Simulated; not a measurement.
# Si: Ag on a Si site, part 3 of 4

A defect calculation: Ag on a Si site in Si, supercell of 32 sites, in the charges +1, 0.

DFT LDA, scalar-relativistic, plane waves, PAW.

## Step 12: The output, continued: Ag on a Si site (a), charge +0, atoms relaxed at the host's cell

Output, continued:

```text
preconditioner: auto → Resta (q_TF=auto, 2.131 Å⁻¹)  ε∞=5.8  [insulator: Δε(μ)=0.081 eV  Ē_g=7.848 eV  σ=0.020 eV  W_gap=0.80  n_scr=86 (ndim 8)  ℏωp=17.2 eV  f_vac=0.000  D(μ)=11.49/eV (n_scr^D=54)  ε∞_Penn≈5.8]
spin=Collinear: Resta preconditioning applied to the charge; magnetization (m = ρ↑ − ρ↓) channel mixes plain (no charge-response kernel on spin).
SCF iter   2: F=—  HF=-26323.908687 eV  |F-HF|=—  |Δ(HF+E_count)|=   5.48e-5  Δρ=9.29e-5 (↑9.29e-5 ↓8.60e-5)  dr2=1.66e-4  dr2_m=1.61e-6  M=0.000 μB ∫|m|=0.001 μB  β_m=0.60  ethr=2.67e-7  ⟨swp⟩=1.7  Hψ=3385  notcnv=0  defer=718
SCF iter   3: F=—  HF=-26323.908631 eV  |F-HF|=—  |Δ(HF+E_count)|=   5.60e-5  Δρ=1.55e-5 (↑1.45e-5 ↓1.55e-5)  dr2=3.92e-6  dr2_m=2.61e-8  M=0.000 μB ∫|m|=0.000 μB  β_m=0.71  ethr=1.16e-7  ⟨swp⟩=2.0  Hψ=3905  notcnv=0  defer=718
SCF iter   4: F=—  HF=-26323.908832 eV  |F-HF|=—  |Δ(HF+E_count)|=   2.01e-4  Δρ=7.88e-6 (↑7.88e-6 ↓7.87e-6)  dr2=1.69e-6  dr2_m=5.68e-10  M=0.000 μB ∫|m|=0.000 μB  β_m=0.61  ethr=2.74e-9  ⟨swp⟩=2.0  Hψ=4196  notcnv=0  defer=718
SCF iter   5: F=-26323.908832 eV  HF=-26323.908832 eV  |F-HF|=6.20e-9  |Δ(HF+E_count)|=   3.49e-7  Δρ=1.24e-6 (↑1.21e-6 ↓1.24e-6)  dr2=3.54e-8  dr2_m=1.36e-10  M=0.000 μB ∫|m|=0.000 μB  ethr=6.99e-11  ⟨swp⟩=13.2  Hψ=21817  notcnv=0
the starting moments were not kept: the SCF closed with an absolute magnetisation of 1.9e-5 μB, where they sum to 1 μB in size (5 sites). That is at most 0.1 of that sum. Measured as dr2_m measures the in/out step, that magnetisation stands 6.4e-12 eV from none, at or under the dr2_threshold of 1.0e-7 eV: it is no larger than a step whose dr2_m would equal this threshold.
SCF 8 converged in 5 iterations: F = -26323.908832 eV  dr2 = 3.54e-8
relax step   8: F+E_penalty+E_count = -26323.90883155 eV  Δ(F+E_penalty+E_count) = -3.040e-4 eV  max|allowed force component| = 3.335e-3 eV/Å  Δτ_max = 0.0068 Å  (5 SCF iters, accepted)
SCF converged after 5 iterations
Magnetization: 0.0000 μB (71.5000 up, 71.5000 down)
Absolute magnetization: 0.0000 μB (∫|ρ↑−ρ↓|, with the PAW one-centre terms)
Spin contamination: 0.0000 ħ² per cell (⟨S²⟩ above its minimum at these occupations)
Per-site moments (μB) at R_I (Å): [(2.8720384774637733e-7, 0.9934433466441408), (2.1303514741647772e-8, 0.9641158122903569), (5.0405898300658595e-8, 0.9643965296812289), (3.128004030637434e-8, 0.960976974829441), (8.580455619634783e-8, 0.9641432453539897), (3.695882325035396e-8, 0.9506161272074015), (1.0539067287300811e-9, 0.9610199480773706), (5.426528142500293e-8, 0.9629281146136343), (4.424038467899784e-8, 0.9506947951447802), (1.3957606419631896e-8, 0.9641393368577976), (-1.9230416083608833e-8, 0.9589066246823618), (-3.373495796010794e-8, 0.9609822383468546), (2.9182778328662587e-8, 0.9641146826969701), (6.625789208709053e-8, 0.9506696503649728), (-3.678926777343024e-8, 0.9610335158368318), (6.404023600570991e-8, 0.9505937585985108), (1.8131007706633326e-7, 0.9506696503649728), (1.1740886904216281e-8, 0.9589066246823618), (1.4556558601743216e-8, 0.9643040959826243), (6.945325223832231e-8, 0.9643027328693188), (4.7231224610616086e-8, 0.9629324016688758), (6.700058783810045e-8, 0.9642975721303236), (4.930816400385423e-7, 0.9505937585985108), (7.27382470978262e-8, 0.9629500040905883), (2.7357144382386186e-7, 0.9506947951447802), (5.188446577178003e-8, 0.9642980477361118), (-2.3547369251500395e-8, 0.9589224835988174), (2.987738239704062e-8, 0.9589084845034389), (2.6446144614148984e-7, 0.9506161272074015), (1.4018025685031073e-8, 0.958928758585871), (4.887114912978661e-8, 0.9629495586157648), (2.2711186423044564e-8, 0.9629281146136343)]
Free energy (F): -26323.908832 eV
Harris-Foulkes:  -26323.908832 eV  (|F-HF|=6.20e-9)
Internal energy: -26323.906532 eV  (E = F + TS)
E sigma→0 (E₀):  -26323.907682 eV
Entropy (-TS):   -0.002300 eV (-0.072 meV/atom)
Fermi energy:    6.463078 eV
--- Per-component energies (eV) ---
  E_band       = -290.735547
  E_kinetic    = 1789.216303
  E_local      = -5579.139203  (includes V_loc(G=0)·N_el)
  E_nonlocal   = 925.543341
  E_hartree    = 2387.080710
  E_xc         = -1887.319700
  E_vxc        = -1701.352763  (∫ρ·V_xc dr)
  E_paw        = -18838.760861  (= ΣΔE_a)
  E_vpaw       = -499.158002  (= ΣTr[D̂ρ^β])
  E_aug_tail   = 0.000439  (compensation charges beyond the density's cutoff)
  E_ewald      = -5123.866622
  E_core_change = 3.339060  (= ΣΔE_core)
  E_smearing   = -0.002300  (= −TS)
  E_closure    = 0.000000  (closes the sum)
  Σ components = -26323.908832   (vs F -26323.908832, Δ=0.00e0)
--- Forces (eV/Å), atoms counted from 1 ---
  atom   1  Ag    -0.00028669    -0.00333511    -0.00097132
  atom   2  Si     0.00002541    -0.00096376     0.00072413
  atom   3  Si     0.00018441    -0.00033138     0.00155196
  atom   4  Si     0.00089741     0.00070740    -0.00125829
  atom   5  Si     0.00133884    -0.00046718     0.00115052
  atom   6  Si    -0.00043356    -0.00125642     0.00091069
  atom   7  Si    -0.00075671     0.00114265     0.00090635
  atom   8  Si     0.00011754    -0.00012122    -0.00112161
  atom   9  Si    -0.00077469    -0.00046547    -0.00012176
  atom  10  Si    -0.00046194     0.00049469    -0.00008466
  atom  11  Si     0.00009650    -0.00169903    -0.00122223
  atom  12  Si     0.00069343    -0.00096713    -0.00122382
  atom  13  Si    -0.00073952     0.00177670    -0.00066179
  atom  14  Si     0.00068396     0.00209771     0.00071935
  atom  15  Si    -0.00064592    -0.00003528     0.00041256
  atom  16  Si     0.00038215    -0.00270028    -0.00095399
  atom  17  Si     0.00226936    -0.00094731     0.00082037
  atom  18  Si     0.00040106     0.00077479    -0.00114701
  atom  19  Si     0.00041653     0.00087234     0.00036637
  atom  20  Si    -0.00165900    -0.00048641     0.00058184
  atom  21  Si     0.00055638     0.00020939    -0.00043206
  atom  22  Si     0.00005901    -0.00092011     0.00038781
  atom  23  Si    -0.00055415     0.00222493     0.00008907
  atom  24  Si    -0.00029320    -0.00075076    -0.00032898
  atom  25  Si    -0.00222784    -0.00079145     0.00076309
  atom  26  Si    -0.00036869     0.00064548     0.00014257
  atom  27  Si    -0.00113834     0.00013693    -0.00161069
  atom  28  Si    -0.00021425     0.00176240    -0.00004933
  atom  29  Si     0.00131428     0.00164452     0.00201642
  atom  30  Si     0.00108883     0.00152064     0.00102296
  atom  31  Si     0.00005433     0.00060528    -0.00093600
  atom  32  Si    -0.00002412    -0.00038544    -0.00044448
  max |Σ_I F_I| component: 7.92e-6 eV/Å
--- Band table (eV; the first three rows and the last of 28) ---
[... 4 lines left out ...]
--- Relaxed structure (8 steps of the walk, 7 accepted, 0 SCFs on fresh bases) ---
  F+E_penalty+E_count = -26323.90883155 eV   max|allowed force component| = 3.335e-3 eV/Å
  atoms:
    - { symbol: Ag, position: [0.0004237121373097952, 0.5002255813335987, 0.7496996858916072] }
    - { symbol: Si, position: [0.25002671496840995, 0.2541700330765497, 0.7517891216498631] }
    - { symbol: Si, position: [0.5003671970242743, 0.00017155022372633555, 0.7495725838046798] }
    - { symbol: Si, position: [0.750237241780098, 0.49751296574634185, -0.0018236433162280852] }
    - { symbol: Si, position: [0.7521868099645644, 0.747614986603342, 0.747517983319571] }
    - { symbol: Si, position: [-0.00010499698122692913, 0.2448082133800462, 0.0037241167770666467] }
    - { symbol: Si, position: [0.25058544838546964, -0.001151781570629229, -0.0028872062077875404] }
    - { symbol: Si, position: [0.5004673562525371, 0.5001545791184373, 0.24968419776115314] }
    - { symbol: Si, position: [0.5099255400562192, 0.7555245184249122, 0.004461814018722338] }
    - { symbol: Si, position: [0.7508679709709671, 0.25267121110503965, 0.2539687084986711] }
    - { symbol: Si, position: [0.00048682849703864106, 0.00017217858313182954, 0.24970616973042728] }
    - { symbol: Si, position: [0.25157062099710825, 0.5027695293072909, 0.5020880577009775] }
    - { symbol: Si, position: [0.24862628547043764, 0.7461464076571708, 0.24521581057180397] }
    - { symbol: Si, position: [0.4909235903324925, 0.24543045005607764, 0.4954154867058491] }
    - { symbol: Si, position: [0.749296105320302, 0.00147108792986414, 0.5011108126189684] }
    - { symbol: Si, position: [0.0009584929282266397, 0.7547964936043399, 0.49484220225611864] }
    - { symbol: Si, position: [0.7373009674115113, 0.24469158387087184, 0.4963456123314238] }
    - { symbol: Si, position: [0.0003122797736836713, 0.005551344216840642, 0.49983914140613933] }
    - { symbol: Si, position: [0.25077046895396377, 0.7512032426882985, 0.4985335771488811] }
    - { symbol: Si, position: [0.49828542881329724, 0.2491134625167771, 0.7488745135178481] }
    - { symbol: Si, position: [0.4997847223536952, 0.49921994805153724, 0.49863853453010465] }
    - { symbol: Si, position: [0.7500148449858078, -0.001249748444241492, 0.7503324909200976] }
    - { symbol: Si, position: [0.002558833123189965, 0.7556245812870633, 0.741945957234917] }
    - { symbol: Si, position: [0.25056492761600274, 0.25058111625556545, 0.0006655816366667963] }
    - { symbol: Si, position: [0.2635605059811411, 0.5100770423424561, 0.7573143068577214] }
    - { symbol: Si, position: [0.502554886158322, 0.0015681041848669142, 0.0006352648905288971] }
    - { symbol: Si, position: [0.7557282922324657, 0.749880546689653, -0.0004503908106921321] }
    - { symbol: Si, position: [0.0006103892428688221, 0.25042707979538437, 0.25514638437861636] }
    - { symbol: Si, position: [-0.0018164957304359908, 0.49025895084307924, 0.002889096355694065] }
    - { symbol: Si, position: [0.2451497917742173, -0.005325924450440353, 0.24399008507867406] }
    - { symbol: Si, position: [0.501102225115742, 0.7497567338811436, 0.24936223317591127] }
    - { symbol: Si, position: [0.7503386677902978, 0.5010413351919039, 0.24993403626600375] }
--- Löwdin populations: 32 sites ---
  site symbol       q [e]    m [muB]
     0     Ag     18.3474     0.0000
     1     Si      3.9556    -0.0000
     2     Si      3.9647     0.0000
     3     Si      3.9544     0.0000
     4     Si      3.9556     0.0000
     5     Si      3.9507     0.0000
     6     Si      3.9544    -0.0000
     7     Si      3.9648     0.0000
     8     Si      3.9507     0.0000
     9     Si      3.9556    -0.0000
    10     Si      3.9661    -0.0000
    11     Si      3.9544    -0.0000
    12     Si      3.9556     0.0000
    13     Si      3.9508     0.0000
    14     Si      3.9544    -0.0000
    15     Si      3.9507     0.0000
    16     Si      4.1259     0.0000
    17     Si      3.9584     0.0000
    18     Si      3.9547     0.0000
    19     Si      3.9547     0.0000
    20     Si      3.9557     0.0000
    21     Si      3.9547     0.0000
    22     Si      4.1260     0.0000
    23     Si      3.9557     0.0000
    24     Si      4.1261     0.0000
    25     Si      3.9547     0.0000
    26     Si      3.9584     0.0000
    27     Si      3.9584     0.0000
    28     Si      4.1261     0.0000
    29     Si      3.9584     0.0000
    30     Si      3.9557     0.0000
    31     Si      3.9557     0.0000
  spilling = 0.009333 (of n_electrons = 143.000000)
```

Wall time 11 min (4 threads of Arm Neoverse V2, shared host); peak memory 2.5 GiB.

Relaxation path:

```
step  energy from step 1 (eV/cell)  largest force component (eV/Å)
   1                        0.0000                          1.7534
   2                       -0.4488                          0.6572
   3                       -0.4505                          0.5009
   4                       -0.5092                          0.0932
  5x                       -0.5024                          0.1147
   6                       -0.5184                          0.0399
   7                       -0.5187                          0.0253
   8                       -0.5190                          0.0033
```

Step 1 is the start. 1 step was tried and not accepted (marked x).

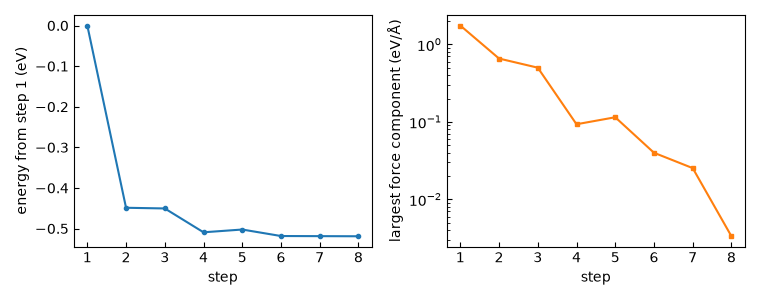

How energy and force went from step to step.

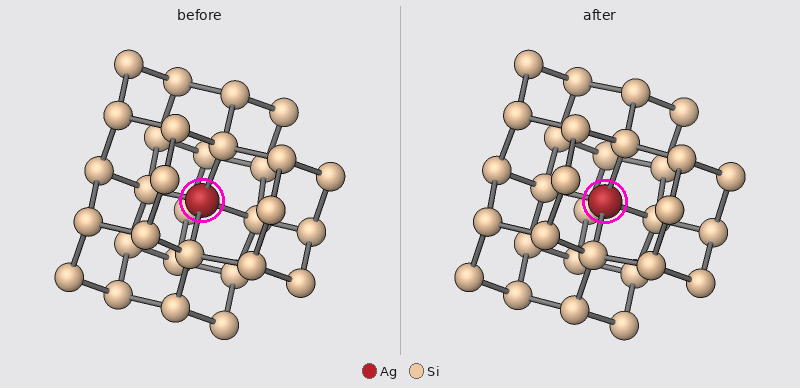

The structure before (left) and after (right), drawn at the same scale. Each atom of the cell is drawn once, at one copy chosen for all pictures, so bonds across the cell's faces may be missing.

The atom that moved most is Si25, by 0.14 Å.

The maps below use the cell's axes, with the origin moved to put the defect at the centre.

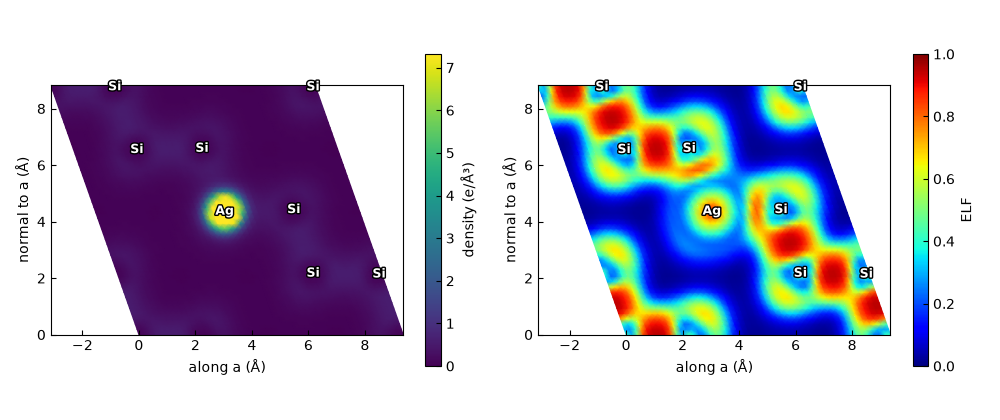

Density (left) and ELF (right) in a lattice plane of the grid's cell (edges 9.36 and 9.36 Å, at 0.498 of the third edge), which holds Ag and Si. Only atoms in the plane are labelled; the density scale stops at 7.32 e/Å³. Both are smooth fields of the valence electrons: close to the nuclei they are not physical.

The highest ELF values outside the cores: 0.95 on the Si–Si line, 1.1 Å from Si; 0.83 on the Si–Ag line, 0.8 Å from Si.

## Step 13: Charge state +1

The start is the relaxed geometry of the nearest charge, nudged a little.

File input.yaml:

```yaml
crystal:
  lattice:
    - [5.4019422852, -5.4019422852, 5.4019422852]
    - [5.4019422852, 5.4019422852, -5.4019422852]
    - [-5.4019422852, 5.4019422852, 5.4019422852]
  atoms:
    - { symbol: Ag, position: [0.0044861051, 0.500026965, 0.749911589] }
    - { symbol: Si, position: [0.250026715, 0.2541700331, 0.7517891216] }
    - { symbol: Si, position: [0.500367197, 0.0001715502, 0.7495725838] }
    - { symbol: Si, position: [0.7502372418, 0.4975129657, -0.0018236433] }
    - { symbol: Si, position: [0.75218681, 0.7476149866, 0.7475179833] }
    - { symbol: Si, position: [-0.000104997, 0.2448082134, 0.0037241168] }
    - { symbol: Si, position: [0.2505854484, -0.0011517816, -0.0028872062] }
    - { symbol: Si, position: [0.5004673563, 0.5001545791, 0.2496841978] }
    - { symbol: Si, position: [0.5099255401, 0.7555245184, 0.004461814] }
    - { symbol: Si, position: [0.750867971, 0.2526712111, 0.2539687085] }
    - { symbol: Si, position: [0.0004868285, 0.0001721786, 0.2497061697] }
    - { symbol: Si, position: [0.251570621, 0.5027695293, 0.5020880577] }
    - { symbol: Si, position: [0.2486262855, 0.7461464077, 0.2452158106] }
    - { symbol: Si, position: [0.4909235903, 0.2454304501, 0.4954154867] }
    - { symbol: Si, position: [0.7492961053, 0.0014710879, 0.5011108126] }
    - { symbol: Si, position: [0.0009584929, 0.7547964936, 0.4948422023] }
    - { symbol: Si, position: [0.731910478, 0.2431128304, 0.4950434499] }
    - { symbol: Si, position: [0.0003122798, 0.0055513442, 0.4998391414] }
    - { symbol: Si, position: [0.250770469, 0.7512032427, 0.4985335771] }
    - { symbol: Si, position: [0.4982854288, 0.2491134625, 0.7488745135] }
    - { symbol: Si, position: [0.4997847224, 0.4992199481, 0.4986385345] }
    - { symbol: Si, position: [0.750014845, -0.0012497484, 0.7503324909] }
    - { symbol: Si, position: [0.008130623, 0.7594132127, 0.7417370892] }
    - { symbol: Si, position: [0.2505649276, 0.2505811163, 0.0006655816] }
    - { symbol: Si, position: [0.2622245618, 0.509885277, 0.7557695132] }
    - { symbol: Si, position: [0.5025548862, 0.0015681042, 0.0006352649] }
    - { symbol: Si, position: [0.7557282922, 0.7498805467, -0.0004503908] }
    - { symbol: Si, position: [0.0006103892, 0.2504270798, 0.2551463844] }
    - { symbol: Si, position: [-0.0006245489, 0.4899116757, 0.0021577154] }
    - { symbol: Si, position: [0.2451497918, -0.0053259245, 0.2439900851] }
    - { symbol: Si, position: [0.5011022251, 0.7497567339, 0.2493622332] }
    - { symbol: Si, position: [0.7503386678, 0.5010413352, 0.2499340363] }
  host:
    lattice:
      - [0.0, 2.7009711426, 2.7009711426]
      - [2.7009711426, 0.0, 2.7009711426]
      - [2.7009711426, 2.7009711426, 0.0]
    atoms:
      - { symbol: Si, position: [0.75, 0.75, 0.75] }
      - { symbol: Si, position: [0.5, 0.5, 0.5] }
total_charge: 1
basis:
  ecutwfc: 420
  xc_grid: 2
kpoints:
  mp_grid: { grid: [3, 3, 3], shift: [0.0, 0.0, 0.0] }
hamiltonian:
  xc: lda
scf:
  occupations: { method: gaussian, width: 0.02 }
output:
  forces: true
  stress: false
  eigenvalues: true
  charged_corrections:
    defect_position: [0.0, 0.5, 0.75]
    epsilon: [[13.2637, 0.0, 0.0], [0.0, 13.2637, 0.0], [0.0, 0.0, 13.2637]]
relax:
  adjacent_minimum: "off"
  f_tol: 0.025
  max_steps: 45
```

Started as:

```console
$ dft run input.yaml --threads 4 --pin off --max-ram 8192MiB --backend cpu --events-out ev --progress --plain --runs-dir out
```

What it wrote, shortened:

```text
Warning: RAYON_NUM_THREADS=4 ignored (pool sized by the plan → 4); use --threads N
[...]
[... 4 set-up lines as earlier in the session ...]
[...]
Crystal: 32 atoms, lattice volume = 630.536 Å³
[...]
relax step   4: F+E_penalty+E_count = -26330.34980754 eV  Δ(F+E_penalty+E_count) = -1.869e-2 eV  max|allowed force component| = 3.167e-2 eV/Å  Δτ_max = 0.0538 Å  (9 SCF iters, accepted)
[...]
relax step   5: F+E_penalty+E_count = -26330.35029153 eV  Δ(F+E_penalty+E_count) = -4.840e-4 eV  max|allowed force component| = 2.378e-2 eV/Å  Δτ_max = 0.0133 Å  (6 SCF iters, accepted)
SCF converged after 6 iterations
Free energy (F): -26330.350292 eV
[...]
E sigma→0 (E₀):  -26330.348704 eV
Entropy (-TS):   -0.003176 eV (-0.099 meV/atom)
Fermi energy:    6.356369 eV
[...]
```

(Part 3 of 4 ends here.)
